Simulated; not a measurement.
# WSiH₂ (singlet): PBE, r2SCAN, PBE0, B3LYP, CAM-B3LYP over vertical spin and charge gaps and displaced geometries, def2-SVP

How well do these functionals follow the top wave-function level for WSiH₂ (singlet) over vertical spin and charge gaps and displaced geometries?

Computed with an electronic-structure code, Gaussian basis. Level: def2-SVP, all electrons in the functionals.

The runs, in order: PBE, r2SCAN, PBE0, B3LYP, CAM-B3LYP, at charge 0, singlet; charge 0, triplet; charge 1, doublet; displaced geometry v1; displaced geometry v2 (not every functional at every point).

19 further runs of the same task are left out: 4 for a known fault of the program, 10 that didn't finish, 5 set aside as unsound or not needed. Runs told in other sessions of the task aren't counted.

## Step 1: The system

The geometry is a PBE0/def2-TZVP stationary point (not a proven minimum). No spin-orbit coupling is included. Elements past krypton take def2 core potentials.

4 atoms, charge 0, spin multiplicity 1.

Atoms are counted from 1 here; the program's logs count them from 0.

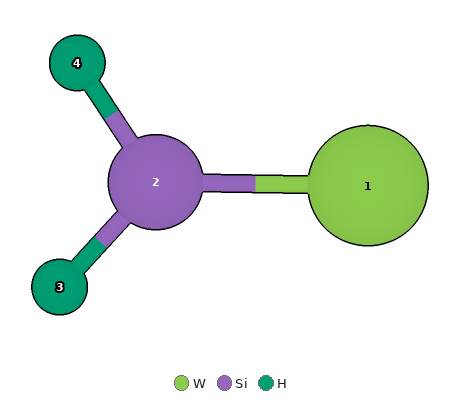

The geometry (tungsten green, silicon purple, hydrogen teal); atoms are numbered from 1 in the order of the file.

Geometry (Å):

```mol
H2SiW
  3D, bonds by distance, orders not assigned

  4  3  0  0  0  0  0  0  0  0999 V2000
    0.0000   -0.0001    0.3231 W   0  0
    0.0000    0.0047   -1.9117 Si  0  0
    0.0000    1.1308   -2.9056 H   0  0
    0.0000   -1.2395   -2.7581 H   0  0
  1  2  8  0
  2  3  8  0
  2  4  8  0
M  END
```

No dispersion term is added. B3LYP takes the VWN-RPA correlation.

The geometry shown and the zero of energy belong to the point charge 0, singlet. The yardstick, RCCSD(T), and other wave-function levels (R restricted, U unrestricted, valence and pair active spaces) come from earlier runs.

## Step 2: PBE, charge 0, singlet

in.yaml reads:

```yaml
crystal:
  periodic: [false, false, false]
  atoms:
    - {symbol: W, position_ang: [0.000000, -0.000119, 0.323103]}
    - {symbol: Si, position_ang: [0.000000, 0.004683, -1.911682]}
    - {symbol: H, position_ang: [0.000000, 1.130796, -2.905601]}
    - {symbol: H, position_ang: [0.000000, -1.239526, -2.758111]}
basis:
  gaussian: {orbitals: def2-SVP}
magnetization: {spin_polarized: true, initial_magnetization: 0}
hamiltonian: {xc: {name: PBE}}
output: {orbitals: {seedname: orbitals}}
```

On the command line:

```sh
$ dft run in.yaml --threads 1 --pin off --events-out ev --progress --plain --max-ram 2393MiB
```

The log of the run (excerpt; [...] marks lines left out):

```text
Functional definition: PBE
  name "PBE"
  cite "Perdew, Burke & Ernzerhof, Phys. Rev. Lett. 77, 3865 (1996) doi:10.1103/PhysRevLett.77.3865"
  parent pbe
[...]
619 factors; their error is unknown
[...]
mean field -9724.77073996 eV, -357.3787330072 hartree, gradient 7.9e-6 eV, S^2 1.781692; 12 other end points of the search recorded, 0 dependent functions left out
reference -9724.77077402 eV, -357.3787342588 hartree; 15, 15 occupied and 45, 45 virtual orbitals, 619 factors
Total energy: -9724.77077402 eV, -357.3787342588 hartree
```

Run time: 49 s. Hardware: 1 thread of Arm Neoverse V1, shared host.

From the report: ⟨S²⟩ of the determinant 1.782 (pure singlet: 0.00). The determinant of PBE (⟨S²⟩ 1.78) is far from a pure spin state, so its energy mixes those of several spin states; that is harmless only where they are near-degenerate.

## Step 3: PBE, charge 0, triplet

Edit in.yaml of step 2 so:

```diff
@@ -9,3 +9,3 @@
   gaussian: {orbitals: def2-SVP}
-magnetization: {spin_polarized: true, initial_magnetization: 0}
+magnetization: {spin_polarized: true, initial_magnetization: 2}
 hamiltonian: {xc: {name: PBE}}
```

The command is unchanged.

The log of the run (excerpt; [...] marks lines left out):

```text
Functional definition: PBE
  name "PBE"
  cite "Perdew, Burke & Ernzerhof, Phys. Rev. Lett. 77, 3865 (1996) doi:10.1103/PhysRevLett.77.3865"
  parent pbe
[...]
619 factors; their error is unknown
[...]
mean field -9725.08587195 eV, -357.3903138942 hartree, gradient 1.9e-6 eV, S^2 2.817156; 15 other end points of the search recorded, 0 dependent functions left out
reference -9725.08590630 eV, -357.3903151564 hartree; 16, 14 occupied and 44, 46 virtual orbitals, 619 factors
Total energy: -9725.08590630 eV, -357.3903151564 hartree
```

Wall time 38 s (1 thread of Arm Neoverse V1, shared host).

From the report: ⟨S²⟩ of the determinant 2.817 (pure triplet: 2.00). The determinant of PBE (⟨S²⟩ 2.82) is far from a pure spin state, so its energy mixes those of several spin states; that is harmless only where they are near-degenerate.

From charge 0, singlet: -0.315 eV.

## Step 4: PBE, charge 1, doublet

Edit in.yaml of step 3 so:

```diff
@@ -9,3 +9,4 @@
   gaussian: {orbitals: def2-SVP}
-magnetization: {spin_polarized: true, initial_magnetization: 2}
+total_charge: 1
+magnetization: {spin_polarized: true, initial_magnetization: 1}
 hamiltonian: {xc: {name: PBE}}
```

Launched as before.

The log of the run (excerpt; [...] marks lines left out):

```text
Functional definition: PBE
  name "PBE"
  cite "Perdew, Burke & Ernzerhof, Phys. Rev. Lett. 77, 3865 (1996) doi:10.1103/PhysRevLett.77.3865"
  parent pbe
[...]
619 factors; their error is unknown
[...]
mean field -9717.38814141 eV, -357.1074275146 hartree, gradient 6.6e-6 eV, S^2 2.056144; 11 other end points of the search recorded, 0 dependent functions left out
reference -9717.38817930 eV, -357.1074289069 hartree; 15, 14 occupied and 45, 46 virtual orbitals, 619 factors
Total energy: -9717.38817930 eV, -357.1074289069 hartree
```

Wall time 49 s (1 thread of Arm Neoverse V1, shared host).

From the report: ⟨S²⟩ of the determinant 2.056 (pure doublet: 0.75). The determinant of PBE (⟨S²⟩ 2.06) is far from a pure spin state, so its energy mixes those of several spin states; that is harmless only where they are near-degenerate.

From charge 0, singlet: +7.383 eV.

## Step 5: PBE, displaced geometry v1

in.yaml reads:

```yaml
crystal:
  periodic: [false, false, false]
  atoms:
    - {symbol: W, position_ang: [0.000149, 0.001889, 0.324933]}
    - {symbol: Si, position_ang: [-0.000684, -0.009452, -1.921005]}
    - {symbol: H, position_ang: [0.047280, 1.175972, -2.957537]}
    - {symbol: H, position_ang: [-0.055497, -1.257165, -2.780245]}
basis:
  gaussian: {orbitals: def2-SVP}
magnetization: {spin_polarized: true, initial_magnetization: 0}
hamiltonian: {xc: {name: PBE}}
output: {orbitals: {seedname: orbitals}}
```

Launched as before.

The log of the run (excerpt; [...] marks lines left out):

```text
Functional definition: PBE
  name "PBE"
  cite "Perdew, Burke & Ernzerhof, Phys. Rev. Lett. 77, 3865 (1996) doi:10.1103/PhysRevLett.77.3865"
  parent pbe
[...]
619 factors; their error is unknown
[...]
mean field -9724.76524634 eV, -357.3785311204 hartree, gradient 2.5e-6 eV, S^2 1.783695; 10 other end points of the search recorded, 0 dependent functions left out
reference -9724.76528045 eV, -357.3785323739 hartree; 15, 15 occupied and 45, 45 virtual orbitals, 619 factors
Total energy: -9724.76528045 eV, -357.3785323739 hartree
```

It took 48 s on 1 thread of Arm Neoverse V1, shared host.

From the report: ⟨S²⟩ of the determinant 1.784 (pure singlet: 0.00). The determinant of PBE (⟨S²⟩ 1.78) is far from a pure spin state, so its energy mixes those of several spin states; that is harmless only where they are near-degenerate.

From charge 0, singlet: +0.005 eV.

## Step 6: PBE, displaced geometry v2

in.yaml reads:

```yaml
crystal:
  periodic: [false, false, false]
  atoms:
    - {symbol: W, position_ang: [0.022084, -0.000732, 0.321463]}
    - {symbol: Si, position_ang: [-0.142790, 0.012444, -1.901728]}
    - {symbol: H, position_ang: [-0.066170, 1.106133, -2.903828]}
    - {symbol: H, position_ang: [0.016939, -1.319458, -2.738124]}
basis:
  gaussian: {orbitals: def2-SVP}
magnetization: {spin_polarized: true, initial_magnetization: 0}
hamiltonian: {xc: {name: PBE}}
output: {orbitals: {seedname: orbitals}}
```

The command is unchanged.

The log of the run (excerpt; [...] marks lines left out):

```text
Functional definition: PBE
  name "PBE"
  cite "Perdew, Burke & Ernzerhof, Phys. Rev. Lett. 77, 3865 (1996) doi:10.1103/PhysRevLett.77.3865"
  parent pbe
[...]
619 factors; their error is unknown
[...]
mean field -9724.71473933 eV, -357.3766750221 hartree, gradient 6.2e-6 eV, S^2 1.772835; 10 other end points of the search recorded, 0 dependent functions left out
reference -9724.71477364 eV, -357.3766762828 hartree; 15, 15 occupied and 45, 45 virtual orbitals, 619 factors
Total energy: -9724.71477364 eV, -357.3766762828 hartree
```

It took 32 s on 1 thread of Arm Neoverse V1, shared host.

From the report: ⟨S²⟩ of the determinant 1.773 (pure singlet: 0.00). The determinant of PBE (⟨S²⟩ 1.77) is far from a pure spin state, so its energy mixes those of several spin states; that is harmless only where they are near-degenerate.

From charge 0, singlet: +0.056 eV.

## Step 7: r2SCAN, charge 0, singlet

in.yaml reads:

```yaml
crystal:
  periodic: [false, false, false]
  atoms:
    - {symbol: W, position_ang: [0.000000, -0.000119, 0.323103]}
    - {symbol: Si, position_ang: [0.000000, 0.004683, -1.911682]}
    - {symbol: H, position_ang: [0.000000, 1.130796, -2.905601]}
    - {symbol: H, position_ang: [0.000000, -1.239526, -2.758111]}
basis:
  gaussian: {orbitals: def2-SVP}
magnetization: {spin_polarized: true, initial_magnetization: 0}
hamiltonian: {xc: {name: r2SCAN}}
output: {forces: true}
```

Launched as before.

The log of the run:

```text
Functional definition: r2SCAN
  name "r2SCAN"
  cite "Furness, Kaplan, Ning, Perdew & Sun, J. Phys. Chem. Lett. 11, 8208 (2020) doi:10.1021/acs.jpclett.0c02405"
  cite "Furness, Kaplan, Ning, Perdew & Sun, J. Phys. Chem. Lett. 11, 9248 (2020) doi:10.1021/acs.jpclett.0c03077"
  parent r2scan
  parameter k0 = 0.174
  parameter k1 = 0.065
  parameter a1 = 4.9479
  exchange = r2scan_x(k0 = k0, k1 = k1, a1 = a1)
  correlation = r2scan_c
619 factors; their error is unknown
mean field evaluation 1: about -9723.6688 eV, gradient 1.9e1 eV
mean field evaluation 2: about -9709.0214 eV, gradient 4.4e1 eV
mean field evaluation 4: about -9726.0418 eV, gradient 5.7e0 eV
mean field evaluation 8: about -9726.0417 eV, gradient 5.7e0 eV
mean field evaluation 16: about -9726.5018 eV, gradient 1.7e-3 eV
mean field evaluation 32: about -9728.0707 eV, gradient 3.0e-3 eV
mean field evaluation 64: about -9727.5054 eV, gradient 3.0e-3 eV
mean field evaluation 96: about -9727.5054 eV, gradient 2.2e-3 eV
mean field evaluation 128: about -9727.8513 eV, gradient 3.8e0 eV
mean field evaluation 160: about -9727.5283 eV, gradient 7.4e-1 eV
mean field evaluation 192: about -9727.4563 eV, gradient 3.2e0 eV
mean field -9728.07074723 eV, -357.5000060375 hartree, gradient 4.1e-6 eV, S^2 1.855345; 16 other end points of the search recorded, 0 dependent functions left out
the calculation of the forces begins
reference -9728.07076488 eV, -357.5000066860 hartree; 15, 15 occupied and 45, 45 virtual orbitals, 619 factors
WARN: the results are in doubt because the forces break the atoms' symmetry
Total energy: -9728.07076488 eV, -357.5000066860 hartree
Atom 0 at     0.000000    -0.000119     0.323103 Å, force    -0.019372     0.046324     1.240101 eV/Å
Atom 1 at     0.000000     0.004683    -1.911682 Å, force     0.066225    -0.104532    -1.374299 eV/Å
Atom 2 at     0.000000     1.130796    -2.905601 Å, force    -0.024633     0.166784     0.085466 eV/Å
Atom 3 at     0.000000    -1.239526    -2.758111 Å, force    -0.022219    -0.108576     0.048733 eV/Å
Dipole moment:     0.008238     0.005052     0.539396 e Å
In doubt: the forces break the atoms' symmetry
```

Wall time 2.1 min (1 thread of Arm Neoverse V1, shared host).

From the report: ⟨S²⟩ of the determinant 1.855 (pure singlet: 0.00). The determinant of r2SCAN (⟨S²⟩ 1.86) is far from a pure spin state, so its energy mixes those of several spin states; that is harmless only where they are near-degenerate. The program marks this result as in doubt; its last lines say why.

## Step 8: r2SCAN, charge 0, triplet

Edit in.yaml of step 7 so:

```diff
@@ -9,3 +9,3 @@
   gaussian: {orbitals: def2-SVP}
-magnetization: {spin_polarized: true, initial_magnetization: 0}
+magnetization: {spin_polarized: true, initial_magnetization: 2}
 hamiltonian: {xc: {name: r2SCAN}}
```

Same command.

The log of the run:

```text
Functional definition: r2SCAN
  name "r2SCAN"
  cite "Furness, Kaplan, Ning, Perdew & Sun, J. Phys. Chem. Lett. 11, 8208 (2020) doi:10.1021/acs.jpclett.0c02405"
  cite "Furness, Kaplan, Ning, Perdew & Sun, J. Phys. Chem. Lett. 11, 9248 (2020) doi:10.1021/acs.jpclett.0c03077"
  parent r2scan
  parameter k0 = 0.174
  parameter k1 = 0.065
  parameter a1 = 4.9479
  exchange = r2scan_x(k0 = k0, k1 = k1, a1 = a1)
  correlation = r2scan_c
619 factors; their error is unknown
mean field evaluation 1: about -9724.8322 eV, gradient 2.0e1 eV
mean field evaluation 2: about -9720.5905 eV, gradient 3.4e1 eV
mean field evaluation 4: about -9727.2874 eV, gradient 1.1e1 eV
mean field evaluation 8: about -9728.2140 eV, gradient 2.4e-1 eV
mean field evaluation 16: about -9728.4323 eV, gradient 1.2e0 eV
mean field evaluation 32: about -9728.4048 eV, gradient 7.6e-7 eV
mean field evaluation 64: about -9727.8772 eV, gradient 3.1e-1 eV
mean field evaluation 96: about -9728.4048 eV, gradient 3.6e-3 eV
mean field evaluation 128: about -9728.4460 eV, gradient 1.4e-1 eV
mean field evaluation 160: about -9727.5688 eV, gradient 7.1e0 eV
mean field evaluation 192: about -9728.4387 eV, gradient 4.0e-2 eV
mean field -9728.44595425 eV, -357.5137946414 hartree, gradient 3.0e-10 eV, S^2 3.061546; 13 other end points of the search recorded, 0 dependent functions left out
the calculation of the forces begins
reference -9728.44597197 eV, -357.5137952924 hartree; 16, 14 occupied and 44, 46 virtual orbitals, 619 factors
Total energy: -9728.44597197 eV, -357.5137952924 hartree
Atom 0 at     0.000000    -0.000119     0.323103 Å, force    -0.000000     0.044845     1.775176 eV/Å
Atom 1 at     0.000000     0.004683    -1.911682 Å, force     0.000000    -0.106066    -2.008477 eV/Å
Atom 2 at     0.000000     1.130796    -2.905601 Å, force    -0.000000     0.163574     0.136299 eV/Å
Atom 3 at     0.000000    -1.239526    -2.758111 Å, force    -0.000000    -0.102353     0.097001 eV/Å
Dipole moment:    -0.000000     0.004129     0.548691 e Å
```

It took 2 min on 1 thread of Arm Neoverse V1, shared host.

From the report: ⟨S²⟩ of the determinant 3.062 (pure triplet: 2.00). The determinant of r2SCAN (⟨S²⟩ 3.06) is far from a pure spin state, so its energy mixes those of several spin states; that is harmless only where they are near-degenerate.

From charge 0, singlet: -0.375 eV.

## Step 9: r2SCAN, charge 1, doublet

Edit in.yaml of step 8 so:

```diff
@@ -9,3 +9,4 @@
   gaussian: {orbitals: def2-SVP}
-magnetization: {spin_polarized: true, initial_magnetization: 2}
+total_charge: 1
+magnetization: {spin_polarized: true, initial_magnetization: 1}
 hamiltonian: {xc: {name: r2SCAN}}
```

Same command.

The log of the run:

```text
Functional definition: r2SCAN
  name "r2SCAN"
  cite "Furness, Kaplan, Ning, Perdew & Sun, J. Phys. Chem. Lett. 11, 8208 (2020) doi:10.1021/acs.jpclett.0c02405"
  cite "Furness, Kaplan, Ning, Perdew & Sun, J. Phys. Chem. Lett. 11, 9248 (2020) doi:10.1021/acs.jpclett.0c03077"
  parent r2scan
  parameter k0 = 0.174
  parameter k1 = 0.065
  parameter a1 = 4.9479
  exchange = r2scan_x(k0 = k0, k1 = k1, a1 = a1)
  correlation = r2scan_c
619 factors; their error is unknown
mean field evaluation 1: about -9715.6376 eV, gradient 2.5e1 eV
mean field evaluation 2: about -9713.0820 eV, gradient 3.6e1 eV
mean field evaluation 4: about -9719.8656 eV, gradient 9.6e0 eV
mean field evaluation 8: about -9720.5720 eV, gradient 1.2e-1 eV
mean field evaluation 16: about -9720.7741 eV, gradient 8.4e-1 eV
mean field evaluation 32: about -9719.4989 eV, gradient 4.0e0 eV
mean field evaluation 64: about -9720.2686 eV, gradient 3.5e0 eV
mean field evaluation 96: about -9720.7535 eV, gradient 6.0e-6 eV
mean field evaluation 128: about -9720.6199 eV, gradient 6.2e-1 eV
mean field evaluation 160: about -9720.6478 eV, gradient 2.1e0 eV
mean field evaluation 192: about -9720.7507 eV, gradient 2.9e-2 eV
mean field -9720.75667494 eV, -357.2312188386 hartree, gradient 2.6e-6 eV, S^2 2.256683; 9 other end points of the search recorded, 0 dependent functions left out
the calculation of the forces begins
reference -9720.75669266 eV, -357.2312194898 hartree; 15, 14 occupied and 45, 46 virtual orbitals, 619 factors
Total energy: -9720.75669266 eV, -357.2312194898 hartree
Atom 0 at     0.000000    -0.000119     0.323103 Å, force    -0.000000     0.039709     2.283176 eV/Å
Atom 1 at     0.000000     0.004683    -1.911682 Å, force     0.000000    -0.122821    -2.910697 eV/Å
Atom 2 at     0.000000     1.130796    -2.905601 Å, force    -0.000000     0.129693     0.333708 eV/Å
Atom 3 at     0.000000    -1.239526    -2.758111 Å, force    -0.000000    -0.046581     0.293814 eV/Å
Dipole moment:    -0.000000     0.007780    -0.039580 e Å
```

Wall time 2.3 min (1 thread of Arm Neoverse V1, shared host).

From the report: ⟨S²⟩ of the determinant 2.257 (pure doublet: 0.75). The determinant of r2SCAN (⟨S²⟩ 2.26) is far from a pure spin state, so its energy mixes those of several spin states; that is harmless only where they are near-degenerate.

From charge 0, singlet: +7.314 eV.

[end of part 1 of 3]
